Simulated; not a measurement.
# Structure of GdBr₃

GdBr₃ (space group C2/m, No. 12); a = 7.380 Å, b = 12.772 Å, c = 7.669 Å and β = 108.0°. This is the relaxed structure, by PBE.

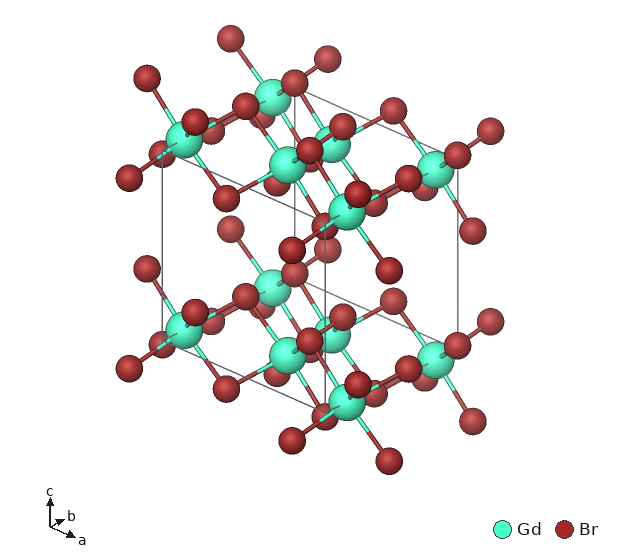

The frame is the conventional cell. Atoms beyond the cell are drawn where they complete the neighbours of those inside.

## Questions

1. How many Br atoms surround each Gd, and how are they arranged?
2. And seen from Br: to which atoms is it bound?
3. Which formula do these two numbers give?

## Answers

1. Six Br, at the corners of a distorted octahedron, 2.85 Å away.
2. To two Gd.
3. Each Gd has 6 bonds to Br and each Br has 2 to Gd, so there are 6/2 = 3 Br for each Gd: GdBr₃.

The run says nothing on whether this crystal structure is the stable one.

Measured cost: 3.6 min on 4 threads of Arm Neoverse V2, shared host (cell relaxation, PBE, spin-polarised, GdBr3, 8 atoms, k-mesh 5×5×4, cutoff 420 eV).
